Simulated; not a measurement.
# V_Mg in MgH2 (P4_2/mnm), charge +1

How does the lattice of MgH2 (P4_2/mnm) respond to V_Mg at charge +1, and which states lie at the filling edge? The model is a cell of 72 host atoms with 1 Mg taken out.

Method: plane-wave PAW DFT, PBEsol; relaxation and single points of a defect supercell at fixed charge in a uniform background.

## 1. Starting point

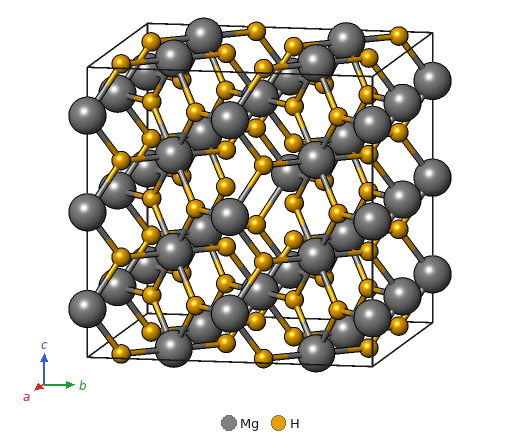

The cell as given, slightly off an axis (magnesium grey, hydrogen orange). Some periodic images of atoms are drawn too.

The cell holds 71 atoms: 23 Mg and 48 H. Its edges and angles: a = 8.954 Å, b = 8.954 Å, c = 9.023 Å, α = 90.0°, β = 90.0°, γ = 90.0°. It derives from MgH2 (space group P4_2/mnm). Nearest the centre at fractional (0.500, 0.500, 0.667): H15 at 1.93 Å, H70 at 1.93 Å, H48 at 1.95 Å, H28 at 1.95 Å, H54 at 1.95 Å, H34 at 1.95 Å, Mg62 at 3.01 Å, Mg56 at 3.01 Å. The cell carries charge +1.

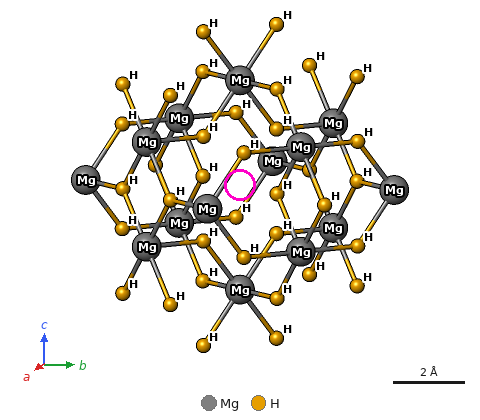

The atoms within 5 Å of the centre. A ring marks the centre wherever it is empty.

The host's dielectric constants go in as inputs: (4.16, 4.16, 4.21) for the electrons alone, (11.89, 11.89, 8.50) with the ions, from a response run on this crystal (DFPT, PBEsol) at that run's own cell.

The cell's shortest repeat is 9.0 Å.

The total moment is held at 3 μB.

## 2. Geometry, PBEsol

Each atom starts 0.05 Å or so off its site in a random direction: a symmetric start keeps its symmetry, and would miss off-centre moves and Jahn–Teller distortions. Forces are taken at one point at (¼, ¼, ¼). The cell holds 1 electron fewer than the neutral one, with a uniform background that keeps it neutral on the whole. The moment is locked at 3 μB to get this spin state; other moments, where tried, are runs of their own.

Contents of qp1_M3.relax/input.yaml:

```yaml
crystal:
  lattice:
    - [8.95437031, 0.0, 0.0]
    - [0.0, 8.95437031, 0.0]
    - [0.0, 0.0, 9.0232221]
  atoms:
    - { symbol: Mg, position: [0.25, 0.25, 0.16666667] }
    - { symbol: Mg, position: [0.0, 0.0, 0.0] }
    - { symbol: H, position: [0.34777188, 0.34777188, 0.0] }
    - { symbol: H, position: [0.40222812, 0.09777188, 0.16666667] }
    - { symbol: H, position: [0.15222812, 0.15222812, 0.0] }
    - { symbol: H, position: [0.09777188, 0.40222812, 0.16666667] }
    - { symbol: Mg, position: [0.25, 0.25, 0.5] }
    - { symbol: Mg, position: [0.0, 0.0, 0.33333333] }
    - { symbol: H, position: [0.34777188, 0.34777188, 0.33333333] }
    - { symbol: H, position: [0.40222812, 0.09777188, 0.5] }
    - { symbol: H, position: [0.15222812, 0.15222812, 0.33333333] }
    - { symbol: H, position: [0.09777188, 0.40222812, 0.5] }
    - { symbol: Mg, position: [0.25, 0.25, 0.83333333] }
    - { symbol: Mg, position: [0.0, 0.0, 0.66666667] }
    - { symbol: H, position: [0.34777188, 0.34777188, 0.66666667] }
    - { symbol: H, position: [0.40222812, 0.09777188, 0.83333333] }
    - { symbol: H, position: [0.15222812, 0.15222812, 0.66666667] }
    - { symbol: H, position: [0.09777188, 0.40222812, 0.83333333] }
    - { symbol: Mg, position: [0.25, 0.75, 0.16666667] }
    - { symbol: Mg, position: [0.0, 0.5, 0.0] }
    - { symbol: H, position: [0.34777188, 0.84777188, 0.0] }
    - { symbol: H, position: [0.40222812, 0.59777188, 0.16666667] }
    - { symbol: H, position: [0.15222812, 0.65222812, 0.0] }
    - { symbol: H, position: [0.09777188, 0.90222812, 0.16666667] }
    - { symbol: Mg, position: [0.25, 0.75, 0.5] }
    - { symbol: Mg, position: [0.0, 0.5, 0.33333333] }
    - { symbol: H, position: [0.34777188, 0.84777188, 0.33333333] }
    - { symbol: H, position: [0.40222812, 0.59777188, 0.5] }
    - { symbol: H, position: [0.15222812, 0.65222812, 0.33333333] }
    - { symbol: H, position: [0.09777188, 0.90222812, 0.5] }
    - { symbol: Mg, position: [0.25, 0.75, 0.83333333] }
    - { symbol: Mg, position: [0.0, 0.5, 0.66666667] }
    - { symbol: H, position: [0.34777188, 0.84777188, 0.66666667] }
    - { symbol: H, position: [0.40222812, 0.59777188, 0.83333333] }
    - { symbol: H, position: [0.15222812, 0.65222812, 0.66666667] }
    - { symbol: H, position: [0.09777188, 0.90222812, 0.83333333] }
    - { symbol: Mg, position: [0.75, 0.25, 0.16666667] }
    - { symbol: Mg, position: [0.5, 0.0, 0.0] }
    - { symbol: H, position: [0.84777188, 0.34777188, 0.0] }
    - { symbol: H, position: [0.90222812, 0.09777188, 0.16666667] }
    - { symbol: H, position: [0.65222812, 0.15222812, 0.0] }
    - { symbol: H, position: [0.59777188, 0.40222812, 0.16666667] }
    - { symbol: Mg, position: [0.75, 0.25, 0.5] }
    - { symbol: Mg, position: [0.5, 0.0, 0.33333333] }
    - { symbol: H, position: [0.84777188, 0.34777188, 0.33333333] }
    - { symbol: H, position: [0.90222812, 0.09777188, 0.5] }
    - { symbol: H, position: [0.65222812, 0.15222812, 0.33333333] }
    - { symbol: H, position: [0.59777188, 0.40222812, 0.5] }
    - { symbol: Mg, position: [0.75, 0.25, 0.83333333] }
    - { symbol: Mg, position: [0.5, 0.0, 0.66666667] }
    - { symbol: H, position: [0.84777188, 0.34777188, 0.66666667] }
    - { symbol: H, position: [0.90222812, 0.09777188, 0.83333333] }
    - { symbol: H, position: [0.65222812, 0.15222812, 0.66666667] }
    - { symbol: H, position: [0.59777188, 0.40222812, 0.83333333] }
    - { symbol: Mg, position: [0.75, 0.75, 0.16666667] }
    - { symbol: Mg, position: [0.5, 0.5, 0.0] }
    - { symbol: H, position: [0.84777188, 0.84777188, 0.0] }
    - { symbol: H, position: [0.90222812, 0.59777188, 0.16666667] }
    - { symbol: H, position: [0.65222812, 0.65222812, 0.0] }
    - { symbol: H, position: [0.59777188, 0.90222812, 0.16666667] }
    - { symbol: Mg, position: [0.75, 0.75, 0.5] }
    - { symbol: Mg, position: [0.5, 0.5, 0.33333333] }
    - { symbol: H, position: [0.84777188, 0.84777188, 0.33333333] }
    - { symbol: H, position: [0.90222812, 0.59777188, 0.5] }
    - { symbol: H, position: [0.65222812, 0.65222812, 0.33333333] }
    - { symbol: H, position: [0.59777188, 0.90222812, 0.5] }
    - { symbol: Mg, position: [0.75, 0.75, 0.83333333] }
    - { symbol: H, position: [0.84777188, 0.84777188, 0.66666667] }
    - { symbol: H, position: [0.90222812, 0.59777188, 0.83333333] }
    - { symbol: H, position: [0.65222812, 0.65222812, 0.66666667] }
    - { symbol: H, position: [0.59777188, 0.90222812, 0.83333333] }
  host:
    repeats: [2, 2, 3]
    atoms:
      - { symbol: Mg, position: [0.5, 0.5, 0.5] }
      - { symbol: Mg, position: [0.0, 0.0, 0.0] }
      - { symbol: H, position: [0.69554375, 0.69554375, 0.0] }
      - { symbol: H, position: [0.80445625, 0.19554375, 0.5] }
      - { symbol: H, position: [0.30445625, 0.30445625, 0.0] }
      - { symbol: H, position: [0.19554375, 0.80445625, 0.5] }
total_charge: 1
basis:
  ecutwfc: 420
  xc_grid: 2
hamiltonian:
  xc: pbesol
kpoints:
  mp_grid: { grid: [1, 1, 1], shift: [0.25, 0.25, 0.25] }
magnetization:
  spin_polarized: true
  initial_magnetization: 3
  spin_locking: { lock_magnetization: hard }
scf:
  occupations: { method: fixed }
  max_iter: 80
output:
  forces: true
  charged_corrections:
    epsilon: [4.16, 4.16, 4.21]
    static_epsilon: [11.89, 11.89, 8.5]
    defect_position: [0.5, 0.5, 0.666667]
relax:
  f_tol: 0.02
  max_steps: 80
  random_displacement: { amplitude: 0.05, seed: 437 }
checkpoint:
  write: "../qp1_M3.relax.run"
  compress: false
  write_wavefunctions: true
  write_every: 100000
```

Launch:

```bash
> dft run input.yaml --threads 4 --pin off --max-ram 7536MiB --backend cpu --events-out ev --progress --plain --runs-dir out
```

Numbers of over 12 decimals in the logs are rounded to 6 here.

Output:

```text
[... repeated set-up lines and file paths are left out, and long positions are rounded to six places ...]
Engine: dft, aarch64-unknown-linux-gnu
Pseudopotentials: kind: paw
Pseudopotential: Mg, paw, valence charge 10, recommended cutoff 420 eV (normal), Mg.paw
Pseudopotential: H, paw, valence charge 1, recommended cutoff 420 eV (normal), H.paw
Functional definition: PBEsol
  exchange = pbesol_x
  correlation = pbesol_c
Crystal: 71 atoms, lattice volume = 723.489 Å³
Basis set: ecut = 420 eV, 14111 PW (Γ), exchange–correlation on 120×120×128 points (8 copies of the dense FFT grid, shifted against one another)
Bands: 211, of which v1, the nominal top of the filled ones, is band 139 counted from 1 (138 counted from 0)
Symmetry: 1 space group operations
k-points: 1
Non-local potential: Mg, projectors of the file, l = 0: 3, l = 1: 2, l = 2: 1
Non-local potential: H, projectors of the file, l = 0: 2, l = 1: 1
PAW form: soft (Blöchl's): semilocal exchange-correlation on the pseudo side does not see the compensation charge
PAW frozen core: Mg, regenerated for the run's functional, and the local potential with it (the file was generated under x = pbe(κ = 0.804, μ = 0.219515), c = pbe(β = 0.066725))
PAW one-centre angular grid: Mg, 110 points (default); XC on 64 Gauss nodes
PAW one-centre angular grid: H, 110 points (default); XC on 64 Gauss nodes
Initial density: superposition of atomic densities (chi_scale 0.1, normalization cell, long waves kept (reshape's long-wave potential 0.02 eV rms))
Starting moments: Σ|m| = 3 μB on 71 of 71 sites
Initial wavefunctions: pseudopotential atomic-orbital guess
Functional: x = pbesol(κ = 0.804, μ = 0.123457), c = pbesol(β = 0.046)
SCF iter   1: F=—  HF=-44747.818759 eV  |F-HF|=—  |Δ(HF+E_count)|=         —  Δρ=3.80e-2 (↑3.80e-2 ↓3.62e-2)  dr2=3.48e1  dr2_m=4.94e-1  M=3.000 μB ∫|m|=3.046 μB  β_m=0.30  ethr=3.10e-3  ⟨swp⟩=5.0  Hψ=1386  notcnv=0  defer=134
preconditioner: auto → Resta (q_TF=auto, 2.325 Å⁻¹)  ε∞=2.5  [insulator: Δε(μ)=0.328 eV  Ē_g=10.982 eV  n_scr=154 (ndim 8)  ℏωp=13.3 eV  f_vac=0.000  ε∞_Penn≈2.5]
spin=Collinear: Resta preconditioning applied to the charge; magnetization (m = ρ↑ − ρ↓) channel mixes plain (no charge-response kernel on spin).
SCF iter   2: F=—  HF=-44741.572276 eV  |F-HF|=—  |Δ(HF+E_count)|=    6.25e0  Δρ=2.59e-2 (↑2.59e-2 ↓2.38e-2)  dr2=1.61e1  dr2_m=2.16e-1  M=3.000 μB ∫|m|=3.030 μB  β_m=0.61  ethr=3.10e-3  ⟨swp⟩=2.0  Hψ=445  notcnv=0  defer=138
SCF iter   3: F=—  HF=-44736.465292 eV  |F-HF|=—  |Δ(HF+E_count)|=    5.11e0  Δρ=8.76e-3 (↑2.56e-3 ↓8.76e-3)  dr2=1.61e0  dr2_m=1.02e-1  M=3.000 μB ∫|m|=3.065 μB  β_m=0.56  ethr=3.10e-3  ⟨swp⟩=2.0  Hψ=385  notcnv=0  defer=139
SCF iter   4: F=—  HF=-44736.391328 eV  |F-HF|=—  |Δ(HF+E_count)|=   7.40e-2  Δρ=3.77e-3 (↑1.85e-3 ↓3.77e-3)  dr2=3.01e-1  dr2_m=1.67e-2  M=3.000 μB ∫|m|=3.059 μB  β_m=0.51  ethr=5.82e-4  ⟨swp⟩=2.0  Hψ=444  notcnv=0  defer=140
SCF iter   5: F=—  HF=-44736.386758 eV  |F-HF|=—  |Δ(HF+E_count)|=   4.57e-3  Δρ=1.92e-3 (↑1.06e-3 ↓1.92e-3)  dr2=6.92e-2  dr2_m=4.42e-3  M=3.000 μB ∫|m|=3.063 μB  β_m=0.57  ethr=1.09e-4  ⟨swp⟩=2.0  Hψ=315  notcnv=0  defer=141
SCF iter   6: F=—  HF=-44736.390412 eV  |F-HF|=—  |Δ(HF+E_count)|=   3.65e-3  Δρ=1.30e-3 (↑6.00e-4 ↓1.30e-3)  dr2=3.09e-2  dr2_m=2.30e-3  M=3.000 μB ∫|m|=3.064 μB  β_m=0.59  ethr=2.50e-5  ⟨swp⟩=2.5  Hψ=346  notcnv=0  defer=141
SCF iter   7: F=—  HF=-44736.393172 eV  |F-HF|=—  |Δ(HF+E_count)|=   2.76e-3  Δρ=9.72e-4 (↑1.96e-4 ↓9.72e-4)  dr2=1.79e-2  dr2_m=1.35e-3  M=3.000 μB ∫|m|=3.066 μB  β_m=0.50  ethr=1.12e-5  ⟨swp⟩=2.5  Hψ=353  notcnv=0  defer=141
SCF iter   8: F=—  HF=-44736.392515 eV  |F-HF|=—  |Δ(HF+E_count)|=   6.57e-4  Δρ=1.98e-4 (↑1.14e-4 ↓1.98e-4)  dr2=7.75e-4  dr2_m=7.80e-5  M=3.000 μB ∫|m|=3.067 μB  β_m=0.49  ethr=6.47e-6  ⟨swp⟩=1.5  Hψ=286  notcnv=0  defer=140
SCF iter   9: F=—  HF=-44736.392596 eV  |F-HF|=—  |Δ(HF+E_count)|=   8.15e-5  Δρ=6.48e-5 (↑6.48e-5 ↓4.69e-5)  dr2=5.86e-5  dr2_m=8.39e-6  M=3.000 μB ∫|m|=3.068 μB  β_m=0.59  ethr=2.80e-7  ⟨swp⟩=1.5  Hψ=440  notcnv=0  defer=137
SCF iter  10: F=—  HF=-44736.392627 eV  |F-HF|=—  |Δ(HF+E_count)|=   3.10e-5  Δρ=3.49e-5 (↑2.52e-5 ↓3.49e-5)  dr2=2.81e-5  dr2_m=3.44e-6  M=3.000 μB ∫|m|=3.068 μB  β_m=0.58  ethr=2.11e-8  ⟨swp⟩=2.0  Hψ=376  notcnv=0  defer=138
SCF iter  11: F=—  HF=-44736.392632 eV  |F-HF|=—  |Δ(HF+E_count)|=   4.48e-6  Δρ=9.12e-6 (↑9.12e-6 ↓8.68e-6)  dr2=1.77e-6  dr2_m=2.19e-7  M=3.000 μB ∫|m|=3.068 μB  β_m=0.63  ethr=3.61e-9  ⟨swp⟩=2.0  Hψ=992  notcnv=0
SCF iter  12: F=-44736.392632 eV  HF=-44736.392632 eV  |F-HF|=5.12e-8  |Δ(HF+E_count)|=   7.05e-7  Δρ=3.05e-6 (↑2.04e-6 ↓3.05e-6)  dr2=2.23e-7  dr2_m=1.61e-8  M=3.000 μB ∫|m|=3.068 μB  ethr=6.38e-10  ⟨swp⟩=3.0  Hψ=752  notcnv=0
SCF 1 converged in 12 iterations: F = -44736.392632 eV  dr2 = 2.23e-7
  greatest PAW one-centre occupation: 1.000 electrons in one spin orbital (limit 2), on the Mg atom at site 30 (counted from 0), in its partial waves of l = 0
relax step   1: F+E_penalty+E_count = -44736.39263229 eV  Δ(F+E_penalty+E_count) = +0.000e0 eV  max|allowed force component| = 4.812e-1 eV/Å  Δτ_max = 0.0000 Å  (12 SCF iters, dr2 threshold 1.00e-5 eV, accepted)
[...]
relax step  55: F+E_penalty+E_count = -44738.86479841 eV  Δ(F+E_penalty+E_count) = -1.651e-2 eV  max|allowed force component| = 5.390e-1 eV/Å  Δτ_max = 0.1432 Å  (4 SCF iters, dr2 threshold 5.67e-5 eV, accepted)
relax step  56: F+E_penalty+E_count = -44738.88746917 eV  Δ(F+E_penalty+E_count) = -2.267e-2 eV  max|allowed force component| = 4.238e-1 eV/Å  Δτ_max = 0.1945 Å  (4 SCF iters, dr2 threshold 1.00e-4 eV, accepted)
relax step  57: F+E_penalty+E_count = -44738.90583957 eV  Δ(F+E_penalty+E_count) = -1.837e-2 eV  max|allowed force component| = 1.368e-1 eV/Å  Δτ_max = 0.2000 Å  (4 SCF iters, dr2 threshold 1.00e-4 eV, accepted)
relax step  58: F+E_penalty+E_count = -44738.86739101 eV  Δ(F+E_penalty+E_count) = +3.845e-2 eV  max|allowed force component| = 3.008e-1 eV/Å  Δτ_max = 0.2000 Å  (6 SCF iters, dr2 threshold 1.95e-6 eV, rejected (line search))
relax step  59: F+E_penalty+E_count = -44738.90851366 eV  Δ(F+E_penalty+E_count) = -2.674e-3 eV  max|allowed force component| = 3.970e-1 eV/Å  Δτ_max = 0.0976 Å  (7 SCF iters, accepted)
relax step  60: F+E_penalty+E_count = -44738.91864772 eV  Δ(F+E_penalty+E_count) = -1.013e-2 eV  max|allowed force component| = 1.975e-2 eV/Å  Δτ_max = 0.0487 Å  (4 SCF iters, dr2 threshold 1.64e-5 eV, accepted)
[...]
relax step  61: F+E_penalty+E_count = -44738.91864808 eV  Δ(F+E_penalty+E_count) = -3.565e-7 eV  max|allowed force component| = 1.979e-2 eV/Å  Δτ_max = 0.0000 Å  (3 SCF iters, accepted)
NSCF: frozen V_eff on 1 k-points
the band table was solved once a step of the walk had ended and its energy, with any forces and stress, was formed, with the checks that follow a solve (2060 applications of the Hamiltonian). They found nothing against the state; [...]
SCF converged after 3 iterations
Magnetization: 3.0000 μB (140.0000 up, 137.0000 down)
Absolute magnetization: 3.0316 μB (∫|ρ↑−ρ↓|, with the PAW one-centre terms)
Spin contamination: 0.0059 ħ² per cell (⟨S²⟩ above its minimum at these occupations)
Per-site moments (μB) at R_I (Å): [(0.00569623, 0.792494), (0.00161706, 0.786443), (0.014862, 0.804711), [... 68 left out ...]
Free energy (F): -44738.918648 eV
Harris-Foulkes:  -44738.918648 eV  (|F-HF|=1.04e-8)
Internal energy: -44738.918648 eV  (E = F + TS)
E sigma→0 (E₀):  -44738.918648 eV
Fermi energy:    4.405290 (↑ 4.405290, ↓ 1.652522) eV
--- Per-component energies (eV) ---
  E_band       = -8647.444268
  E_kinetic    = 2392.917021
  E_local      = -40320.854530  (includes V_loc(G=0)·N_el)
  E_nonlocal   = 2271.524802
  E_hartree    = 14525.806444
  E_xc         = -1080.372164
  E_vxc        = -1403.974813  (∫ρ·V_xc dr)
  E_paw        = -6487.480276  (= ΣΔE_a)
  E_vpaw       = -638.609959  (= ΣTr[D̂ρ^β])
  E_aug_tail   = -0.058641  (compensation charges beyond the density's cutoff)
  E_ewald      = -16041.755135
  E_core_change = 1.353832  (= ΣΔE_core)
  E_smearing   = -0.000000  (= −TS)
  E_closure    = -0.000000  (closes the sum)
  E_deformation_potential = 9.803926  (in the stress; not in F)
  Σ components = -44738.918648   (vs F -44738.918648, Δ=0.00e0)
--- Forces (eV/Å), atoms counted from 1 ---
  atom   1  Mg     0.00354955     0.00247051    -0.00355472
  atom   2  Mg    -0.00265650    -0.00413611    -0.00167625
  [... 12 atoms left out ...]
  atom  15  H     -0.00740008     0.00813672     0.00584172
  [... 12 atoms left out ...]
  atom  28  H      0.00024408    -0.00039152    -0.00560013
  [... 5 atoms left out ...]
  atom  34  H      0.00475217     0.00993602    -0.00009010
  atom  35  H     -0.00156297    -0.00417585     0.00082868
  [... 12 atoms left out ...]
  atom  48  H      0.00119803    -0.00483008     0.00380012
  [... 4 atoms left out ...]
  atom  53  H      0.01008162     0.01590557     0.00369355
  atom  54  H     -0.00835930    -0.01486896     0.00726575
  [... 1 atom left out ...]
  atom  56  Mg    -0.00823674     0.01088323    -0.00962746
  [... 5 atoms left out ...]
  atom  62  Mg    -0.00673928     0.01308198    -0.01979253
  [... 7 atoms left out ...]
  atom  70  H     -0.00030347    -0.00399577    -0.00122944
  [... 1 atom left out ...]
  max |Σ_I F_I| component: 5.15e-5 eV/Å
--- Charged-cell corrections in eV (Makov–Payne, q = +1.000 e, ε = [11.890, 11.890, 8.500]) ---
  F (periodic)     = -44738.918648  (uncorrected; the corrections below are reported, never added to it)
  E_corr1          = +0.211756  (monopole, q²α_M/2ε̄L, of the cell on which ε is isotropic)
  F Makov-Payne    = -44738.706892  (F + E_corr1; no measured alignment; for a localised charge, not one spread in a band: unchecked)
  no potential alignment in this run, which stands beside a crystal: run the host's input off dft write-host-input, and read the two finished runs by dft place-levels (neither reads a slab, a wire or a sheet, whose cell leaves a vacuum)
--- Band table (eV) ---
  k-point 0 ↑: bands = ["-71.8362", "-71.7258", "-71.6967", "-71.6688", [... 203 left out ...] "12.6486", "12.6889", "12.7358", "12.8340"]
  k-point 0 ↓: bands = ["-71.8115", "-71.7224", "-71.6598", "-71.6340", [... 203 left out ...] "12.7896", "12.8359", "12.8714", "12.9905"]
--- Relaxed structure (61 steps of the walk, 55 accepted, 0 SCFs on fresh bases) ---
  F+E_penalty+E_count = -44738.91864808 eV   max|allowed force component| = 1.979e-2 eV/Å
  atoms:
    - { symbol: Mg, position: [0.249364, 0.254130, 0.163577] }
    - { symbol: Mg, position: [0.002947, -0.018455, 0.000894] }
    [... 12 atoms left out ...]
    - { symbol: H, position: [0.401223, 0.337019, 0.663096] }
    [... 12 atoms left out ...]
    - { symbol: H, position: [0.371703, 0.569054, 0.516663] }
    [... 5 atoms left out ...]
    - { symbol: H, position: [0.617321, 0.449431, 0.782411] }
    - { symbol: H, position: [0.153897, 0.651955, 0.659456] }
    [... 12 atoms left out ...]
    - { symbol: H, position: [0.439095, 0.615609, 0.548579] }
    [... 4 atoms left out ...]
    - { symbol: H, position: [0.644818, 0.162331, 0.668966] }
    - { symbol: H, position: [0.574939, 0.381172, 0.817385] }
    [... 1 atom left out ...]
    - { symbol: Mg, position: [0.470696, 0.523579, 0.002398] }
    [... 5 atoms left out ...]
    - { symbol: Mg, position: [0.520343, 0.473628, 0.329032] }
    [... 7 atoms left out ...]
    - { symbol: H, position: [0.643532, 0.646198, 0.664009] }
    [... 1 atom left out ...]
```

The job ended after 9.1 min (4 threads of Arm Neoverse V1, shared host; peak memory 1.8 GiB; 36 min of CPU time).

[end of part 1 of 2]

[Logs are printed without paths, hosts, clocks, repeated set-up lines and the standing remarks that a program may print on its own settings, such as how far it seeks lower states.]

[Hosts, paths, dates, database ids (printed as entryN), source tags and the programs' standing remarks are cut or masked in the printed files.]

[A defect's name tells the site on which it was built; relaxed atoms can leave that site.]

[For some hosts the program warned that the k-mesh of the response run may be too coarse for force constants and the static dielectric constant; such warnings are not shown here.]
